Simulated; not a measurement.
# MoS2 (model structure) sheet: optical absorption

Wanted: the polarisability per area and the absorbance of a MoS2 (model structure) sheet. The cell was made here by substitution or stacking, whether or not such a phase is known.

Method: DFT, PBE, plane-wave PAW, default files, scalar-relativistic, independent-particle optical response without local fields.

### 1. The structure

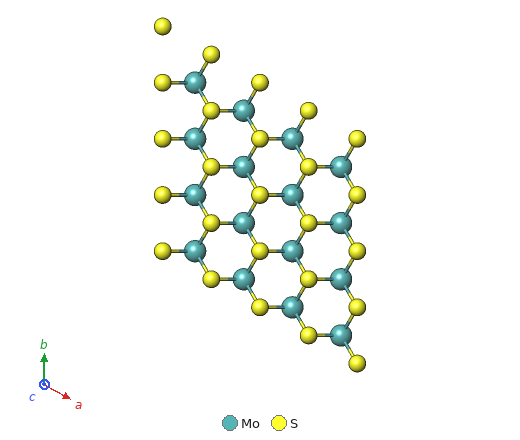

The starting structure, seen from above (molybdenum teal, sulfur yellow). 4×4×1 cells are drawn. Bonds to atoms that aren't drawn are left out. Some periodic images of atoms are drawn too.

The cell holds 3 atoms: 1 Mo and 2 S. Its edges and angles: a = 3.122 Å, b = 3.122 Å, c = 29.917 Å, α = 90.0°, β = 90.0°, γ = 120.0°. All W replaced by Mo in a single layer of WS2. Vacuum lies along c. The height across the vacuum is the one that the program set for its solve, not the one typed.

Structure file:

```cif
data_structure
_symmetry_space_group_name_H-M 'P 1'
_symmetry_Int_Tables_number 1
_cell_length_a 3.1219
_cell_length_b 3.1219
_cell_length_c 29.9171
_cell_angle_alpha 90.000
_cell_angle_beta 90.000
_cell_angle_gamma 120.000
_cell_volume 252.52
loop_
_atom_site_label
_atom_site_type_symbol
_atom_site_fract_x
_atom_site_fract_y
_atom_site_fract_z
_atom_site_occupancy
Mo1 Mo 0.66667 0.33333 0.31953 1
S2 S 0.00000 0.00000 0.37065 1
S3 S 0.00000 0.00000 0.26841 1
```

### 2. Relaxation

The structure was built or cut out here, so it is relaxed before any spectrum is computed.

This step: DFT, PBE, plane-wave PAW, default files, scalar-relativistic, relaxation.

input.yaml

```yaml
crystal:
  lattice:
    - [3.12189991, 0.0, 0.0]
    - [-1.56094996, 2.70364463, 0.0]
    - [0.0, 0.0, 19.11892362]
  atoms:
    - { symbol: Mo, position: [0.66666667, 0.33333333, 0.5] }
    - { symbol: S, position: [0.0, 0.0, 0.5799877] }
    - { symbol: S, position: [0.0, 0.0, 0.4200123] }
  periodic: [true, true, false]
kpoints:
  mp_grid: { grid: [10, 10, 1] }
scf:
  occupations: { method: fermi_dirac, width: 0.05 }
hamiltonian:
  xc: pbe
  pseudopotentials: { kind: paw }
output:
  forces: true
  stress: true
relax:
  f_tol: 0.02
  max_steps: 50
  cell: {}
```

On the command line:

```bash
> dft run input.yaml --threads 4 --pin off --max-ram 8192MiB --backend cpu --events-out ev --progress --plain --runs-dir out
```

Numbers of over 12 decimals in the logs are rounded to 6 here.

Log:

```text
Warning: crystal.periodic: the lattice vector that does not repeat stood 0.000° off the slab's normal, 19.119 Å along it as the deck builds it. The run solves the slab on a vector along the normal, 29.917 Å long, with every atom where it was (on the deck's vector they left 16.06 Å outside them, and the widest stretch free of ions among them is 1.53 Å). A fractional position that the run reports is one of the run's ce [...]
crystal.periodic: the lattice vector that does not repeat stood 0.000° off the slab's normal, 19.119 Å along it as the deck builds it. The run solves the slab on a vector along the normal, 29.917 Å long, with every atom where it was (on the deck's vector they left 16.06 Å outside them, and the widest stretch free of ions among them is 1.53 Å). A fractional position that the run reports is one of the run's cell, which [...]
Engine: dft, x86_64-unknown-linux-gnu
Pseudopotentials: kind: paw
Pseudopotential: Mo, paw, valence charge 14, recommended cutoff 420 eV (normal), Mo.paw
Pseudopotential: S, paw, valence charge 6, recommended cutoff 420 eV (normal), S.paw
Functional definition: PBE
  parameter kappa = 0.804
  parameter beta = 0.066725
  exchange = pbe_x(kappa = kappa, mu = beta*pi^2/3)
  correlation = pbe_c(beta = beta)
Crystal: 3 atoms, lattice volume = 252.516 Å³
Basis set: ecut = 420 eV, 4923 PW (Γ), exchange–correlation on 48×48×400 points (8 copies of the dense FFT grid, shifted against one another)
Bands: 17, of which v1, the nominal top of the filled ones, is band 13 counted from 1 (12 counted from 0)
Symmetry: 12 space group operations
Space group: P-6m2 (ITA 187), of the structure as read, at distance tolerance 6.3e-5 Å
k-points: 14 of 100 (time reversal used)
Non-local potential: Mo, projectors of the file, l = 0: 3, l = 1: 2, l = 2: 2, l = 3: 1
Non-local potential: S, projectors of the file, l = 0: 2, l = 1: 2, l = 2: 2
PAW form: soft (Blöchl's): semilocal exchange-correlation on the pseudo side does not see the compensation charge
PAW one-centre angular grid: Mo, 590 points (default); XC on 64 Gauss nodes
PAW one-centre angular grid: S, 110 points (default); XC on 64 Gauss nodes
Initial density: superposition of atomic densities (neutral atoms: chi_scale 0, normalization atom), corrected by the library's trained network
Initial wavefunctions: pseudopotential atomic-orbital guess
Functional: x = pbe(κ = 0.804, μ = 0.219515), c = pbe(β = 0.066725)
SCF iter   1: F=—  HF=-6762.712267 eV  |F-HF|=—  |Δ(HF+E_count)|=         —  Δρ=2.78e-3  dr2=1.29e-2  ethr=1.77e-3  ⟨swp⟩=15.4  Hψ=2460  notcnv=0
preconditioner: auto → none  [insulator: Δε(μ)=1.922 eV  Ē_g=8.391 eV  σ=0.050 eV  W_gap=1.00  n_scr=16 (ndim 8)  ℏωp=9.9 eV  f_vac=0.766  D(μ)=0.00/eV (n_scr^D=0)  ε∞_Penn≈2.4]
SCF iter   2: F=—  HF=-6762.723294 eV  |F-HF|=—  |Δ(HF+E_count)|=   1.10e-2  Δρ=2.64e-3  dr2=4.27e-2  ethr=4.94e-5  ⟨swp⟩=4.1  Hψ=803  notcnv=0
SCF iter   3: F=—  HF=-6762.718654 eV  |F-HF|=—  |Δ(HF+E_count)|=   4.64e-3  Δρ=1.24e-3  dr2=3.49e-3  ethr=4.94e-5  ⟨swp⟩=2.6  Hψ=489  notcnv=0
SCF iter   4: F=—  HF=-6762.720191 eV  |F-HF|=—  |Δ(HF+E_count)|=   1.54e-3  Δρ=2.53e-4  dr2=7.42e-5  ethr=1.34e-5  ⟨swp⟩=3.1  Hψ=410  notcnv=0
SCF iter   5: F=—  HF=-6762.720182 eV  |F-HF|=—  |Δ(HF+E_count)|=   8.54e-6  Δρ=5.19e-5  dr2=2.05e-6  ethr=2.85e-7  ⟨swp⟩=3.3  Hψ=573  notcnv=0
SCF iter   6: F=—  HF=-6762.720186 eV  |F-HF|=—  |Δ(HF+E_count)|=   4.26e-6  Δρ=1.08e-5  dr2=1.11e-7  ethr=7.87e-9  ⟨swp⟩=3.6  Hψ=553  notcnv=0
SCF iter   7: F=-6762.720187 eV  HF=-6762.720187 eV  |F-HF|=4.25e-8  |Δ(HF+E_count)|=   3.68e-7  Δρ=1.46e-6  dr2=4.84e-9  ethr=3.85e-10  ⟨swp⟩=7.4  Hψ=1240  notcnv=0
SCF 1 converged in 7 iterations: F = -6762.720187 eV  dr2 = 4.84e-9
  greatest PAW one-centre occupation: 0.998 electrons in one spin orbital (limit 2), on the Mo atom at site 0 (counted from 0), in its partial waves of l = 0
relax step   1: F+E_penalty+E_count = -6762.72018668 eV  Δ(F+E_penalty+E_count) = +0.000e0 eV  max|allowed force component| = 1.112e0 eV/Å  Δτ_max = 0.0000 Å  P = +5.863 N/m  Ω = 252.516 Å³  fix = [c, alpha, beta]  reactions: c +0.000 N/m  (7 SCF iters, dr2 threshold 1.00e-7 eV, accepted)
Crystal: 3 atoms, lattice volume = 261.857 Å³
Basis set: ecut = 420 eV, 5127 PW (Γ), exchange–correlation on 48×48×400 points (8 copies of the dense FFT grid, shifted against one another)
Initial density: handed on by an earlier stage of this run
Initial wavefunctions: those handed on with the density
iter 1 solved again at ethr=1.82e-4 eV; its pass at ethr=3.10e-3 eV (dr2=4.74e-2 eV) is discarded
SCF iter   1: F=—  HF=-6762.821235 eV  |F-HF|=—  |Δ(HF+E_count)|=         —  Δρ=2.33e-3  dr2=4.06e-2  ethr=1.82e-4  ⟨swp⟩=2.0  Hψ=2198  notcnv=0
preconditioner: auto → none  [insulator: Δε(μ)=1.921 eV  Ē_g=8.033 eV  σ=0.050 eV  W_gap=1.00  n_scr=16 (ndim 8)  ℏωp=9.7 eV  f_vac=0.765  D(μ)=0.00/eV (n_scr^D=0)  ε∞_Penn≈2.5]
SCF iter   2: F=—  HF=-6762.841523 eV  |F-HF|=—  |Δ(HF+E_count)|=   2.03e-2  Δρ=4.68e-3  dr2=1.96e-1  ethr=1.56e-4  ⟨swp⟩=4.0  Hψ=608  notcnv=0  recentre
SCF iter   3: F=—  HF=-6762.815557 eV  |F-HF|=—  |Δ(HF+E_count)|=   2.60e-2  Δρ=1.09e-3  dr2=5.20e-3  ethr=1.56e-4  ⟨swp⟩=3.6  Hψ=596  notcnv=0
SCF iter   4: F=—  HF=-6762.814957 eV  |F-HF|=—  |Δ(HF+E_count)|=   6.00e-4  Δρ=3.22e-4  dr2=1.75e-4  ethr=2.00e-5  ⟨swp⟩=3.0  Hψ=476  notcnv=0
SCF iter   5: F=—  HF=-6762.814815 eV  |F-HF|=—  |Δ(HF+E_count)|=   1.43e-4  Δρ=1.05e-4  dr2=1.35e-5  ethr=6.75e-7  ⟨swp⟩=3.4  Hψ=525  notcnv=0
SCF iter   6: F=—  HF=-6762.814818 eV  |F-HF|=—  |Δ(HF+E_count)|=   2.97e-6  Δρ=4.20e-5  dr2=2.16e-6  ethr=5.21e-8  ⟨swp⟩=3.3  Hψ=470  notcnv=0
SCF iter   7: F=-6762.814818 eV  HF=-6762.814818 eV  |F-HF|=4.17e-9  |Δ(HF+E_count)|=   2.27e-7  Δρ=2.54e-6  dr2=1.30e-8  ethr=1.15e-9  ⟨swp⟩=5.3  Hψ=1427  notcnv=0
SCF 2 converged in 7 iterations: F = -6762.814818 eV  dr2 = 1.30e-8
relax step   2: F+E_penalty+E_count = -6762.81481800 eV  Δ(F+E_penalty+E_count) = -9.463e-2 eV  max|allowed force component| = 1.170e-1 eV/Å  Δτ_max = 0.0416 Å  P = +0.062 N/m  Ω = 261.857 Å³  energy of the carried Pulay correction = -2.305e-4 eV  fix = [c, alpha, beta]  reactions: c +0.000 N/m  (7 SCF iters, dr2 threshold 3.00e-7 eV, accepted)
Crystal: 3 atoms, lattice volume = 263.783 Å³
Basis set: ecut = 420 eV, 5223 PW (Γ), exchange–correlation on 48×48×400 points (8 copies of the dense FFT grid, shifted against one another)
iter 1 solved again at ethr=2.45e-6 eV; its pass at ethr=3.10e-3 eV (dr2=6.37e-4 eV) is discarded
SCF iter   1: F=—  HF=-6762.815633 eV  |F-HF|=—  |Δ(HF+E_count)|=         —  Δρ=4.83e-4  dr2=5.89e-4  ethr=2.45e-6  ⟨swp⟩=4.4  Hψ=2357  notcnv=0
preconditioner: auto → none  [insulator: Δε(μ)=1.738 eV  Ē_g=8.010 eV  σ=0.050 eV  W_gap=1.00  n_scr=16 (ndim 8)  ℏωp=9.7 eV  f_vac=0.766  D(μ)=0.00/eV (n_scr^D=0)  ε∞_Penn≈2.5]
SCF iter   2: F=—  HF=-6762.815523 eV  |F-HF|=—  |Δ(HF+E_count)|=   1.10e-4  Δρ=2.69e-4  dr2=2.95e-4  ethr=2.26e-6  ⟨swp⟩=2.9  Hψ=450  notcnv=0
SCF iter   3: F=—  HF=-6762.815416 eV  |F-HF|=—  |Δ(HF+E_count)|=   1.08e-4  Δρ=2.83e-4  dr2=5.84e-4  ethr=1.13e-6  ⟨swp⟩=3.1  Hψ=479  notcnv=0
SCF iter   4: F=—  HF=-6762.815339 eV  |F-HF|=—  |Δ(HF+E_count)|=   7.70e-5  Δρ=6.62e-5  dr2=1.23e-5  ethr=1.13e-6  ⟨swp⟩=2.4  Hψ=337  notcnv=0
SCF iter   5: F=—  HF=-6762.815339 eV  |F-HF|=—  |Δ(HF+E_count)|=   1.25e-7  Δρ=1.44e-5  dr2=4.12e-7  ethr=4.74e-8  ⟨swp⟩=3.4  Hψ=500  notcnv=0
SCF iter   6: F=-6762.815339 eV  HF=-6762.815339 eV  |F-HF|=4.70e-8  |Δ(HF+E_count)|=   1.91e-8  Δρ=3.71e-6  dr2=6.05e-8  ethr=1.15e-9  ⟨swp⟩=7.1  Hψ=1162  notcnv=0
SCF 3 converged in 6 iterations: F = -6762.815339 eV  dr2 = 6.05e-8
relax step   3: F+E_penalty+E_count = -6762.81533863 eV  Δ(F+E_penalty+E_count) = -5.206e-4 eV  max|allowed force component| = 4.741e-2 eV/Å  Δτ_max = 0.0128 Å  P = -0.223 N/m  Ω = 263.783 Å³  energy of the carried Pulay correction = -2.770e-4 eV  fix = [c, alpha, beta]  reactions: c -0.000 N/m  (6 SCF iters, dr2 threshold 3.00e-7 eV, accepted)
[...]
relax step   4: F+E_penalty+E_count = -6762.81581397 eV  Δ(F+E_penalty+E_count) = -4.753e-4 eV  max|allowed force component| = 1.997e-3 eV/Å  Δτ_max = 0.0046 Å  P = -0.011 N/m  Ω = 262.798 Å³  energy of the carried Pulay correction = -2.532e-4 eV  fix = [c, alpha, beta]  reactions: c -0.000 N/m  (6 SCF iters, dr2 threshold 1.40e-7 eV, accepted)
Initial wavefunctions: pseudopotential atomic-orbital guess (no wavefunctions were taken with the density)
iter 1 solved again at ethr=1.68e-7 eV; its pass at ethr=3.10e-3 eV (dr2=4.37e-5 eV) is discarded
SCF iter   1: F=—  HF=-6762.815869 eV  |F-HF|=—  |Δ(HF+E_count)|=         —  Δρ=4.41e-5  dr2=3.07e-7  ethr=1.68e-7  ⟨swp⟩=6.7  Hψ=3633  notcnv=0
preconditioner: auto → none  [insulator: Δε(μ)=1.793 eV  Ē_g=8.019 eV  σ=0.050 eV  W_gap=1.00  n_scr=16 (ndim 8)  ℏωp=9.7 eV  f_vac=0.766  D(μ)=0.00/eV (n_scr^D=0)  ε∞_Penn≈2.5]
SCF iter   2: F=—  HF=-6762.815940 eV  |F-HF|=—  |Δ(HF+E_count)|=   7.09e-5  Δρ=2.20e-5  dr2=1.14e-7  ethr=1.18e-9  ⟨swp⟩=3.5  Hψ=550  notcnv=0
SCF iter   3: F=—  HF=-6762.816030 eV  |F-HF|=—  |Δ(HF+E_count)|=   8.98e-5  Δρ=1.11e-5  dr2=6.48e-7  ethr=4.40e-10  ⟨swp⟩=4.2  Hψ=564  notcnv=0  recentre
SCF iter   4: F=—  HF=-6762.816051 eV  |F-HF|=—  |Δ(HF+E_count)|=   2.14e-5  Δρ=1.71e-6  dr2=1.26e-9  ethr=4.40e-10  ⟨swp⟩=3.4  Hψ=538  notcnv=0
SCF iter   5: F=—  HF=-6762.816054 eV  |F-HF|=—  |Δ(HF+E_count)|=   2.45e-6  Δρ=3.13e-7  dr2=8.03e-11  ethr=4.85e-12  ⟨swp⟩=4.4  Hψ=651  notcnv=0
SCF iter   6: F=-6762.816054 eV  HF=-6762.816054 eV  |F-HF|=5.48e-9  |Δ(HF+E_count)|=   2.36e-7  Δρ=6.67e-8  dr2=9.71e-12  ethr=1.00e-12  ⟨swp⟩=11.2  Hψ=1720  notcnv=0
SCF 5 converged in 6 iterations: F = -6762.816054 eV  dr2 = 9.71e-12
relax step   5: F+E_penalty+E_count = -6762.81605408 eV  Δ(F+E_penalty+E_count) = -2.401e-4 eV  max|allowed force component| = 2.095e-3 eV/Å  Δτ_max = 0.0000 Å  P = -0.012 N/m  Ω = 262.798 Å³  fix = [c, alpha, beta]  reactions: c -0.000 N/m  stress off target by 1.17e-2 N/m on what of the cell is left free  SCF on the basis re-selected at this cell (its energy is not comparable with the rows above)  (6 SCF iters)
basis re-selected at this cell: Δ(F+E_penalty+E_count) = -2.401e-4 eV, ΔP = -0.000 N/m vs the last step (what re-selecting the basis moved, of the pressure what is left beyond the Pulay correction that the steps carried, after the strain that the cell walked since its last selection, with what the two solves' SCF thresholds leave and, on support functions, any second-order correction that the steps lacked; it is no m [...]
SCF converged after 6 iterations
Free energy (F): -6762.816054 eV
Harris-Foulkes:  -6762.816054 eV  (|F-HF|=5.48e-9)
Internal energy: -6762.816054 eV  (E = F + TS)
E sigma→0 (E₀):  -6762.816054 eV
Fermi energy:    -5.065532 eV
--- Per-component energies (eV) ---
  E_band       = -576.057242
  E_kinetic    = 654.885346
  E_local      = -43927.429083  (includes V_loc(G=0)·N_el)
  E_nonlocal   = 199.060938
  E_hartree    = 21527.515718
  E_xc         = -378.031246
  E_vxc        = -404.338974  (∫ρ·V_xc dr)
  E_paw        = -4401.470092  (= ΣΔE_a)
  E_vpaw       = -153.267221  (= ΣTr[D̂ρ^β])
  E_aug_tail   = 0.000043  (compensation charges beyond the density's cutoff)
  E_ewald      = 19562.652322
  E_smearing   = -0.000000  (= −TS)
  E_closure    = -0.000000  (closes the sum)
  Σ components = -6762.816054   (vs F -6762.816054, Δ=0.00e0)
--- Forces (eV/Å), atoms counted from 1 ---
  atom   1  Mo     0.00000000    -0.00000000     0.00000000
  atom   2  S      0.00000000     0.00000000    -0.00209538
  atom   3  S      0.00000000     0.00000000     0.00209538
  max |Σ_I F_I| component: 5.12e-17 eV/Å
--- 2D stress c σ (N/m, compression-positive) ---
       -0.011683      -0.000000      -0.000000
       -0.000000      -0.011683      -0.000000
       -0.000000      -0.000000      -0.000000
  P = ½ c Tr σ = -0.0117 N/m
--- Relaxed structure (4 steps of the walk, 4 accepted, 1 SCFs on fresh bases) ---
  F+E_penalty+E_count = -6762.81605408 eV   max|allowed force component| = 2.095e-3 eV/Å   (the final SCF, on the basis selected at the relaxed cell)
  cell:  # Å, volume = 262.7976 Å³
    - [3.184825, 2.944936330195944e-9, 0]
    - [-1.592412, 2.758139, 0]
    - [0, 0, 29.917115]
  atoms:
    - { symbol: Mo, position: [0.666667, 0.333333, 0.319532] }
    - { symbol: S, position: [2.4671622746470687e-17, 3.70074342231036e-17, 0.371767] }
    - { symbol: S, position: [2.4671622746470687e-17, 3.70074342231036e-17, 0.267296] }
```

Elapsed: 6.2 s, on 4 threads of AMD EPYC 7R43, shared host; peak memory 0.56 GiB; 22 s of CPU time.

With the open boundary the program solves in a cell lengthened to 29.9 Å along the normal; volumes below are of that cell.

The steps of the relaxation:

| step | energy less that of the first step (eV) | largest force component (eV/Å) | volume (Å³) |
| --- | --- | --- | --- |
| 1 | 0.0000 | 1.1116 | 252.52 |
| 2 | -0.0946 | 0.1170 | 261.86 |
| 3 | -0.0952 | 0.0474 | 263.78 |
| 4 | -0.0956 | 0.0020 | 262.80 |
| 5* | -0.0959 | 0.0021 | 262.80 |

Relaxation steps marked * repeat the geometry before them on a plane-wave basis chosen anew for their cell, so energy and pressure can jump there.

Forces are held to the 12 operations that the run works with; a distortion that breaks them can't arise in this run.

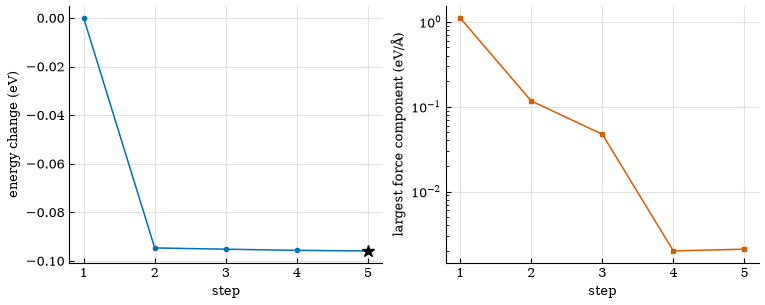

Energy and largest force along the relaxation. Stars mark steps on a basis chosen anew.

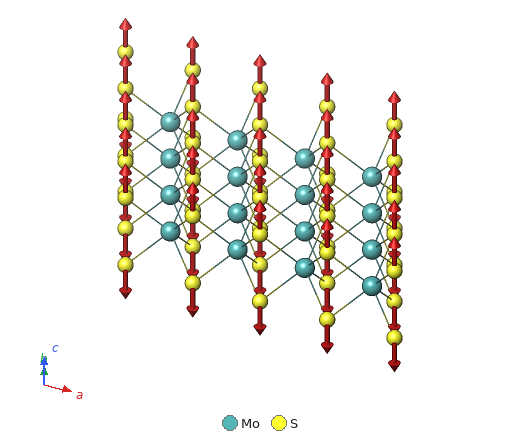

Displacements in the relaxation, exaggerated, measured against the changing cell; the longest in the cell stands for 0.03 Å. Bonds to atoms that aren't drawn are left out. 4×4×1 cells are drawn. Some periodic images of atoms are drawn too.

| cell as run | before | after | change |
| --- | --- | --- | --- |
| a (Å) | 3.122 | 3.185 | +2.0 % |
| b (Å) | 3.122 | 3.185 | +2.0 % |

The atoms that moved most (Å, along periodic axes as changes of fractional coordinates times the final cell, across vacuum about the mean position):

| atom | dx | dy | dz | length |
| --- | --- | --- | --- | --- |
| S3 | 0.000 | 0.000 | -0.033 | 0.033 |
| S2 | 0.000 | 0.000 | 0.033 | 0.033 |

Final coordinates:

```
Mo S
1.0
     3.18482    0.00000    0.00000
    -1.59241    2.75814    0.00000
     0.00000    0.00000   29.91711
Mo S
1 2
Cartesian
  1.5924 0.9194 9.5595
  0.0000 0.0000 11.1222
  0.0000 0.0000 7.9967
```

The relaxation ends with a largest force component of 0.0021 eV/Å.

(Part 1 of 2 ends here.)

[Logs are printed without paths, hosts, clocks, repeated set-up lines and the standing remarks that a program may print on its own settings, such as how far it seeks lower states.]

[Hosts, paths, dates, database ids (printed as entryN), source tags and the programs' standing remarks are cut or masked in the printed files.]
